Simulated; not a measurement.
# Charge state −1 of V_Rb in RbAsF6 (R-3), part 2 of 2

Aim: the structure, spin and electronic states of V_Rb in RbAsF6 (R-3) with charge −1. The model is a cell of 64 host atoms with 1 Rb taken out.

Plane-wave PAW DFT, PBEsol; relaxation and single points of a defect supercell at fixed charge in a uniform background.

So far: Starting point; Relaxing the atoms, PBEsol.

## Step 3: Single point on the relaxed structure

Level of this step: plane-wave PAW DFT, PBEsol; single point of a charged defect supercell on the structure relaxed with PBEsol.

Defect states can disperse in a cell of this size, so the energy is taken again at a 2×2×2 shifted mesh, on the relaxed structure. This run also reports how far each state near the gap is spread.

The sampling is now a 2×2×2 shifted mesh.

File qm1.point/input.yaml:

```yaml
crystal:
  checkpoint: "../qm1.relax.run"
  host: checkpoint
total_charge: -1
basis:
  ecutwfc: 420
  xc_grid: 2
hamiltonian:
  xc: pbesol
kpoints:
  mp_grid: { grid: [2, 2, 2], shift: [0.5, 0.5, 0.5] }
scf:
  occupations: { method: fermi_dirac, width: 0.01 }
  max_iter: 100
output:
  forces: true
  eigenvalues: true
  charged_corrections:
    epsilon: [1.99, 1.99, 2.03]
    static_epsilon: [5.99, 5.99, 5.34]
    defect_position: [0.25, 0.25, 0.25]
  eigenstates: { localisation: true }
  populations: true
  band_densities: [{ bands: [v1, v1] }, { bands: [c1, c1] }]
  write_density: true
  write_potential: true
  volumetric_format: npy
checkpoint:
  read: "../qm1.relax.run"
  write: "../qm1.point.run"
  compress: false
  write_wavefunctions: false
  write_every: 100000
```

Launch:

```console
dft run input.yaml --threads 4 --pin off --max-ram 6594MiB --backend cpu --events-out ev --progress --plain --runs-dir out
```

Numbers of over 12 decimals in the logs are rounded to 6 here.

Log:

```text
[...]
crystal.checkpoint: the structure is that of <dir>, a `relax` run, at its step 5: its result, under pbesol at a charge of -1 e; 63 atoms read, 0 with a starting moment; crystal.structure_sha256 for this input is
[...]
Crystal: 63 atoms, lattice volume = 1005.236 Å³
Basis set: ecut = 420 eV, 19697 PW (Γ), exchange–correlation on 144×144×144 points (8 copies of the dense FFT grid, shifted against one another)
Bands: 323, of which v1, the nominal top of the filled ones, is band 260 counted from 1 (259 counted from 0)
Symmetry: 1 space group operations
[...]
k-points: 4 of 8 (time reversal used)
[...]
Stability of the state it starts from, as read at its close in the unpolarized treatment: not read negative (Ritz values of 1 − χ₀K, real part plus size of imaginary part, from 1.0 to 1.2, by its mixing steps under no symmetry)
[...]
iter 1 solved again at ethr=4.02e-8 eV; its pass at ethr=3.10e-3 eV (dr2=2.09e-4 eV) is discarded
[...]
SCF iter   4: F=-99460.574751 eV  HF=-99460.574751 eV  |F-HF|=2.91e-9  |Δ(HF+E_count)|=   1.30e-6  Δρ=2.28e-6  dr2=4.94e-8  ethr=1.92e-11  ⟨swp⟩=14.2  Hψ=10783  notcnv=0
SCF 1 converged in 4 iterations: F = -99460.574751 eV  dr2 = 4.94e-8
[...]
WARN: The input density's exchange-correlation potential varies sharply where the density is thin. Do not read a vacuum level from v_tot or v_xc, or from such a field of the output density. [...]
SCF converged after 4 iterations
Free energy (F): -99460.574751 eV
[...]
Internal energy: -99460.574751 eV  (E = F + TS)
E sigma→0 (E₀):  -99460.574751 eV
Fermi energy:    2.791354 eV
[...]
--- Forces (eV/Å), atoms counted from 1 ---
  atom   1  As    -0.00098963     0.00018582     0.00762936
  atom   2  F      0.00232388     0.00077396     0.00077002
  atom   3  F     -0.00152338     0.00154802     0.00029551
  atom   4  F      0.00113739     0.00188569    -0.00071724
  atom   5  F      0.00051920    -0.00242446    -0.00001874
  atom   6  F     -0.00075134    -0.00002265    -0.00045998
  atom   7  F     -0.00150930    -0.00153354    -0.00105372
  [... 4 atoms left out ...]
  atom  12  F      0.00046661     0.00201556    -0.00007501
  [... 8 atoms left out ...]
  atom  21  F      0.00062167    -0.00123790    -0.00019811
  [... 12 atoms left out ...]
  atom  34  F      0.00384106    -0.00066269     0.00160147
  [... 3 atoms left out ...]
  atom  38  F     -0.00192583     0.00037482    -0.00027092
  [... 25 atoms left out ...]
  max |Σ_I F_I| component: 1.48e-5 eV/Å
[...]
F Makov-Payne    = n/a  (the rows are of the electrons' constant alone; dft place-levels tells what screens the charge)
[...]
--- Band table (eV) ---
[...]
[... further k-points left out ...]
--- Löwdin populations: 63 sites ---
  site symbol       q [e]
     0     As     12.7644
     1      F      7.4352
     2      F      7.4351
     3      F      7.4351
     4      F      7.4351
     5      F      7.4351
     6      F      7.4351
  [... 4 atoms left out ...]
    11      F      7.4499
  [... 8 atoms left out ...]
    20      F      7.4502
  [... 12 atoms left out ...]
    33      F      7.4498
  [... 3 atoms left out ...]
    37      F      7.4500
  [... 25 atoms left out ...]
  spilling = 0.005080 (of n_electrons = 520.000000)
--- Band densities, each state counted as filled ---
  window                                       electrons  max residual (eV)  cut levels
  bands: [v1, v1]                               2.000000             2.4e-9           0
  bands: [c1, c1]                               2.000000             3.5e-5           0
```

The job ended after 86 s (4 threads of Arm Neoverse V2, shared host; peak memory 5.2 GiB; 5.6 min of CPU time).

Under PBEsol at a 2×2×2 shifted mesh the largest force component on this structure is 0.01 eV/Å.

States next to the filling edge at the first k-point, on the run's own zero (eigenstates.tsv). The participation number counts the atoms that a state is spread over, of 63; bands count from 0.

| spin | band | energy (eV) | occupation | participation | largest share on | share |
| --- | --- | --- | --- | --- | --- | --- |
| both | 254 | -0.106 | 2.00 | 11.4 | F21 | 0.17 |
| both | 255 | -0.106 | 2.00 | 12.0 | F12 | 0.14 |
| both | 256 | -0.100 | 2.00 | 12.3 | F19 | 0.13 |
| both | 257 | -0.100 | 2.00 | 11.4 | F15 | 0.15 |
| both | 258 | -0.037 | 2.00 | 13.9 | F38 | 0.09 |
| both | 259 | -0.023 | 2.00 | 17.9 | F34 | 0.08 |
| both | 260 | 5.683 | 0.00 | 48.3 | As49 | 0.04 |
| both | 261 | 5.951 | 0.00 | 25.3 | As49 | 0.09 |
| both | 262 | 5.952 | 0.00 | 25.5 | As17 | 0.09 |
| both | 263 | 6.072 | 0.00 | 23.9 | As49 | 0.10 |
| both | 264 | 6.072 | 0.00 | 23.8 | As41 | 0.10 |

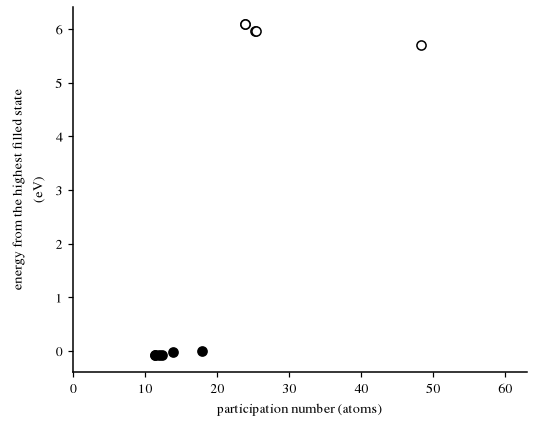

States next to the filling edge at the first k-point: energy against spread. Filled marks are occupied, open marks empty.

Under PBEsol at the first k-point of a 2×2×2 shifted mesh, the highest filled state is spread over 18 of 63 atoms, and the lowest empty one, 5.71 eV above it, is spread over 48 of 63 atoms.

Valence electrons by atom (Löwdin), nearest atoms first, with the excess over far atoms of the same element, which can also hold differences between inequivalent host sites (the log counts sites from 0):

| atom | distance from the centre (Å) | electrons | excess |
| --- | --- | --- | --- |
| F5 | 3.05 | 7.435 | -0.031 |
| F4 | 3.05 | 7.435 | -0.031 |
| F6 | 3.06 | 7.435 | -0.031 |
| F3 | 3.06 | 7.435 | -0.031 |
| F2 | 3.06 | 7.435 | -0.031 |
| F7 | 3.07 | 7.435 | -0.031 |
| F38 | 3.19 | 7.450 | -0.016 |
| F34 | 3.19 | 7.450 | -0.016 |

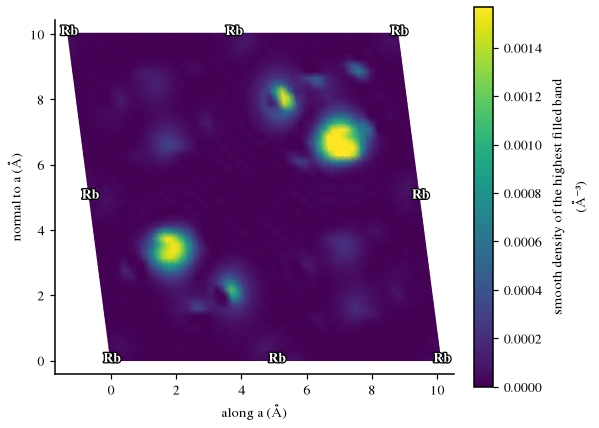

Smooth density of the highest filled band in the ac plane at fractional y = 0.250, through the centre, with atoms of Rb within 0.45 Å of it.

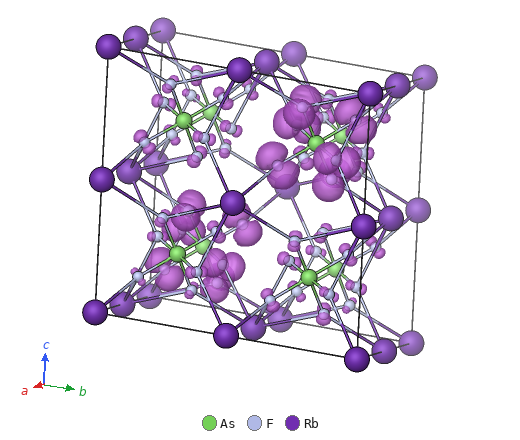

Surface of smooth density of the highest filled band = 0.017 Å⁻³, which holds about 70 % of the integral of its size.

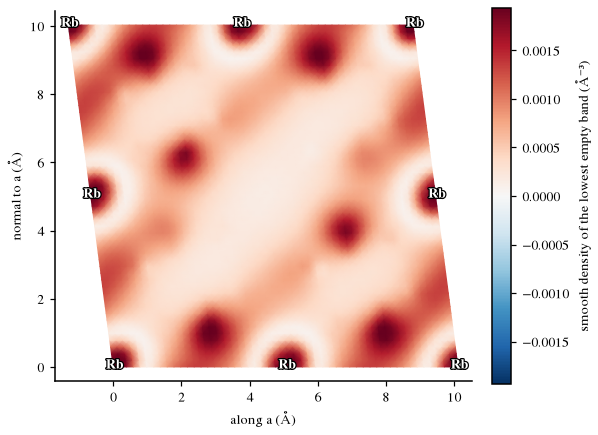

Smooth density of the lowest empty band in the ac plane at fractional y = 0.250, through the centre, with atoms of Rb within 0.45 Å of it.

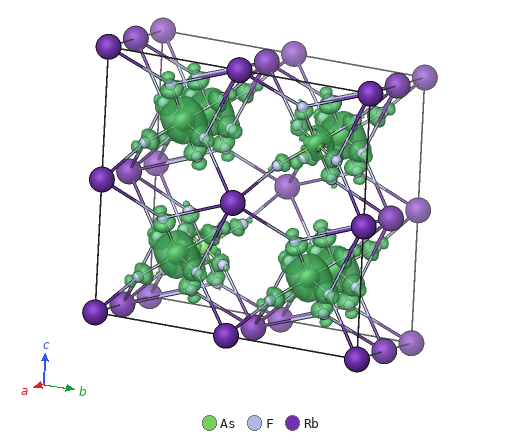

Surfaces of smooth density of the lowest empty band = ±0.016 Å⁻³, which hold about 50 % of the integral of its size. The two colours are the two signs.

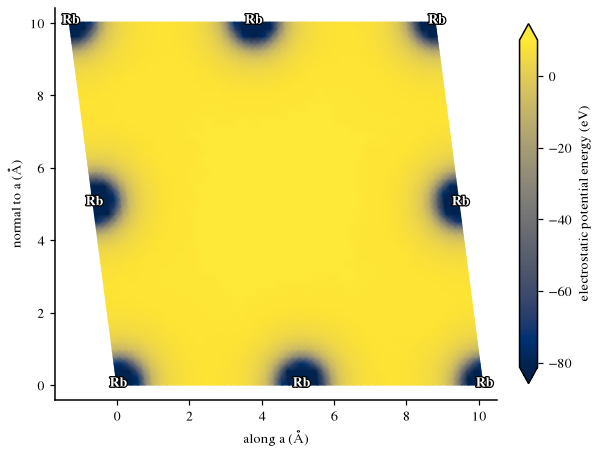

Electrostatic potential energy in the ac plane at fractional y = 0.250, through the centre, with atoms of Rb within 0.45 Å of it. With pseudopotentials it is smooth inside the atoms' cores, unlike the true potential.

## Step 4: What came out

```
charge                                                                 : −1
total moment                                                           : none, the run has no spin polarisation
energy gained in the first finished relaxation of this state as set up : 2.25 eV, from the randomly displaced start
largest displacement from the ideal sites                              : 0.12 Å
atoms nearest to the centre                                            : F 3.05, F 3.05, F 3.06, F 3.06, F 3.06, F 3.07 Å
highest filled state at the first k-point                              : spread over 18 of 63 atoms
lowest empty state at the first k-point                                : 5.71 eV above it, spread over 48 of 63 atoms
```

**Reading.** At charge −1 the cell relaxes by 2.25 eV from its start (a figure that depends in part on that start) in its first finished relaxation; after the last one (PBEsol) atoms stand up to 0.12 Å from the ideal sites; at the first k-point the highest filled state is spread over 18 of 63 atoms and the lowest empty one lies 5.71 eV above it. The energy fell by 2.252 eV from the randomly displaced start; against the sites as typed, F21 ends farthest off, by 0.12 Å, once the mean shift is taken out. Keep in mind: PBEsol makes the gap too small and tends to spread out bound carriers.

[Logs are printed without paths, hosts, clocks, repeated set-up lines and the standing remarks that a program may print on its own settings, such as how far it seeks lower states.]

[Hosts, paths, dates, database ids (printed as entryN), source tags and the programs' standing remarks are cut or masked in the printed files.]

[A defect's name tells the site on which it was built; relaxed atoms can leave that site.]

[For some hosts the program warned that the k-mesh of the response run may be too coarse for force constants and the static dielectric constant; such warnings are not shown here.]
